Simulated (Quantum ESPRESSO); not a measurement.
# Titanium (P6_3/mmc): phonons by level of theory, part 4 of 4

Wanted: the same phonon run on Titanium (P6_3/mmc) at several levels.

Quantum ESPRESSO 7.5; DFT LDA, scalar-relativistic, plane waves, PseudoDojo norm-conserving pseudopotentials.

So far, frequency from linear response (cm⁻¹): step 11 (check by a frozen phonon, PBE, PseudoDojo NC) 184; step 12 (mode 4) 132.

### Step 16. Zone-centre analysis, PBEsol, PseudoDojo NC

Level of this step: DFT PBEsol, scalar-relativistic, plane waves, PseudoDojo norm-conserving pseudopotentials (Quantum ESPRESSO).

The input, dynmat.in:

```
&INPUT
  fildyn = 'g.dyn'
  asr    = 'crystal'
  fileig = 'dynmat.eig'
/
```

Launch:

```bash
dynmat.x -in dynmat.in > dynmat.out
```

Output:

```text
[banner, memory and clock lines left out]
Program DYNMAT v.7.5

     Reading Dynamical Matrix from file g.dyn
     ...Force constants read
     ...epsilon and Z* not read (not found on file)
     Acoustic Sum Rule: || Z*(ASR) - Z*(orig)|| =    0.000000E+00
     Acoustic Sum Rule: ||dyn(ASR) - dyn(orig)||=    6.928376E-06
     A direction for q was not specified:TO-LO splitting will be absent

     Polarizability (A^3 units)
     multiply by 1.000000 for Clausius-Mossotti correction
         0.000000    0.000000    0.000000
         0.000000    0.000000    0.000000
         0.000000    0.000000    0.000000

     IR activities are in (D/A)^2/amu units

# mode   [cm-1]    [THz]      IR
    1      0.00    0.0000    0.0000
    2      0.00    0.0000    0.0000
    3      0.00    0.0000    0.0000
    4    127.16    3.8120    0.0000
    5    127.16    3.8120    0.0000
    6    197.63    5.9248    0.0000
```

The job ended after 0.74 s (1 thread of Intel Xeon at 2.50GHz (Skylake/Cascade Lake), shared host).

Unit eigenvectors of the mass-weighted matrix after the sum rule; no LO-TO term. Modes at Γ:

```
mode  frequency (cm⁻¹)  symmetry
   1               0.0  acoustic
   2               0.0  acoustic
   3               0.0  acoustic
   4             127.2       E2g
   5             127.2       E2g
   6             197.6       B1g
```

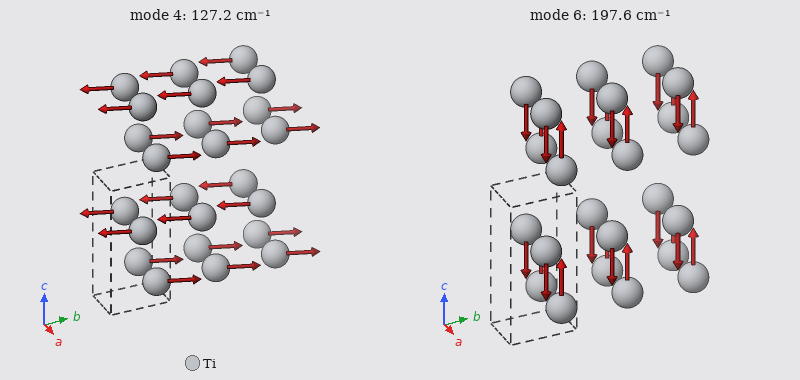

Displacement patterns of modes 4 and 6 at Γ; arrows are exaggerated. 2×3×2 cells are drawn.

With PBEsol and PseudoDojo NC the highest optical mode lies at 198 cm⁻¹, -6.0 % from the first level, in a cell 3.9 % larger.

### Step 17. A frozen mode, PBEsol, PseudoDojo NC

The atoms are moved along one mode, by 0.015 Å at most in any Cartesian component, and the restoring forces give its frequency without the response code: a check of the response kernel of this functional.

The input, frozen.in:

```
&CONTROL
  calculation = 'scf'
  prefix      = 'x'
  outdir      = './tmp'
  pseudo_dir  = './pseudo'
  tprnfor     = .true.
/
&SYSTEM
  ibrav       = 4
  celldm(1)   = 5.48553732
  celldm(3)   = 1.57981953
  nat         = 2
  ntyp        = 1
  ecutwfc     = 84.0
  occupations = 'smearing'
  smearing    = 'mv'
  degauss     = 0.02
/
&ELECTRONS
  conv_thr         = 1.0d-11
  mixing_beta      = 0.7
  electron_maxstep = 100
/
ATOMIC_SPECIES
 Ti     47.8670  Ti.upf
ATOMIC_POSITIONS crystal
 Ti     0.333333333   0.666666667   0.253270871
 Ti     0.666666667   0.333333333   0.746729129
K_POINTS automatic
 16 16 8 0 0 0
```

Launch:

```bash
OMP_NUM_THREADS=1 mpirun -n 4 pw.x -nk 4 -in frozen.in > frozen.out
```

Output:

```text
[banners, grids, parts of the stress and lines that vanish by symmetry left out]
[banner, memory and clock lines left out]
Program PWSCF v.7.5

[...]
kinetic-energy cutoff     =      84.0000  Ry
     charge density cutoff     =     336.0000  Ry
     scf convergence threshold =      1.0E-11
[...]
Exchange-correlation= PBESOL
                           (   1   4  10   8   0   0   0)
[...]
12 Sym. Ops., with inversion, found
[...]
number of k points=   213  Marzari-Vanderbilt smearing, width (Ry)=  0.0200
[...]
End of self-consistent calculation
[...]
the Fermi energy is    13.8649 ev
!    total energy              =    -237.20276141 Ry
[...]
convergence has been achieved in  12 iterations
[...]
atom    1 type  1   force =    -0.00000000   -0.00000000   -0.00408787
     atom    2 type  1   force =     0.00000000    0.00000000    0.00408787
     Total force =     0.005781     Total SCF correction =     0.000004

     XML data file, charge density, pseudopotentials, collected wavefunctions
```

Wall time 2 min (4 MPI ranks).

Read from the output:

* frequency from the forces: 199.5 cm⁻¹
* frequency from linear response: 197.6 cm⁻¹

The forces give 199.5 cm⁻¹ against 197.6 cm⁻¹ from linear response after the sum rule.

### Step 18. A frozen mode, PBEsol, PseudoDojo NC

The atoms are moved along one mode, by 0.015 Å at most in any Cartesian component, and the restoring forces give its frequency without the response code: a check of the response kernel of this functional.

Edit frozen.in of step 17 so:

```diff
@@ -26,4 +26,4 @@
 ATOMIC_POSITIONS crystal
- Ti     0.333333333   0.666666667   0.253270871
- Ti     0.666666667   0.333333333   0.746729129
+ Ti     0.336316725   0.672633451   0.250000000
+ Ti     0.663683275   0.327366549   0.750000000
 K_POINTS automatic
```

Output:

```text
[banners, grids, parts of the stress and lines that vanish by symmetry left out]
[banner, memory and clock lines left out]
Program PWSCF v.7.5

[...]
kinetic-energy cutoff     =      84.0000  Ry
     charge density cutoff     =     336.0000  Ry
     scf convergence threshold =      1.0E-11
[...]
Exchange-correlation= PBESOL
                           (   1   4  10   8   0   0   0)
[...]
8 Sym. Ops., with inversion, found ( 4 have fractional translation)
[...]
number of k points=   365  Marzari-Vanderbilt smearing, width (Ry)=  0.0200
[...]
c_bands:  2 eigenvalues not converged
[...]
End of self-consistent calculation
[...]
the Fermi energy is    13.8637 ev
!    total energy              =    -237.20282886 Ry
[...]
convergence has been achieved in  12 iterations
[...]
atom    1 type  1   force =     0.00000000   -0.00167444    0.00000000
     atom    2 type  1   force =     0.00000000    0.00167444    0.00000000
     Total force =     0.002368     Total SCF correction =     0.000000

     XML data file, charge density, pseudopotentials, collected wavefunctions
```

Elapsed: 3 min, on 4 MPI ranks.

This step gave:

```yaml
frequency_from_the_forces: 127.7 cm⁻¹
frequency_from_linear_response: 127.2 cm⁻¹
```

The forces give 127.7 cm⁻¹ against 127.2 cm⁻¹ from linear response after the sum rule.

### Step 19. All levels side by side

Crystal sum rule. Levels:

```
functional                  potentials  ecutwfc (Ry)   k mesh  volume (Å³/atom)  pressure (GPa)  gap (eV)  optical mode 1 (cm⁻¹)  optical mode 2 (cm⁻¹)  optical mode 3 (cm⁻¹)  mean ε∞  CPU time (s)
       LDA  PseudoDojo norm-conserving            84  16x16x8             16.11            0.01         0                  115.3                  115.3                  210.3        –          3249
       PBE  PseudoDojo norm-conserving            84  16x16x8              17.4           -0.01         0                  132.2                  132.2                  184.4        –          5916
    PBEsol  PseudoDojo norm-conserving            84  16x16x8             16.73           -0.01         0                  127.2                  127.2                  197.6        –          4833
```

### Step 20. What came out

```json
{
  "space group after relaxation": "P6_3/mmc",
  "volume per atom": "16.1 Å³",
  "highest optical zone-centre mode (no LO-TO term)": "210.3 cm⁻¹",
  "lowest optical zone-centre mode": "115.3 cm⁻¹",
  "imaginary optical modes at the zone centre, first level (no q mesh in this session)": "none",
  "highest listed optical mode, LDA with PseudoDojo NC": "210.3 cm⁻¹",
  "highest listed optical mode, PBE with PseudoDojo NC": "184.4 cm⁻¹",
  "highest listed optical mode, PBEsol with PseudoDojo NC": "197.6 cm⁻¹"
}
```

Counted from their means, the levels span 7.7 % in volume and 13.1 % in the highest listed mode. Levels with a larger cell give a softer mode. At the LDA level the optical modes of Titanium (P6_3/mmc) at the zone centre run from 115 to 210 cm⁻¹. These are harmonic frequencies at zero temperature: anharmonic shifts and linewidths and thermal expansion are left out. In a metal the frequencies hang on the k mesh and the smearing, most of all near Kohn anomalies.

[Host names and launcher messages were left out of these logs when they were recorded.]

[Logs are printed without paths, hosts, clocks, repeated set-up lines and the standing remarks that a program may print on its own settings, such as how far it seeks lower states.]

[Hosts, paths, dates, database ids (printed as entryN), source tags and the programs' standing remarks are cut or masked in the printed files.]
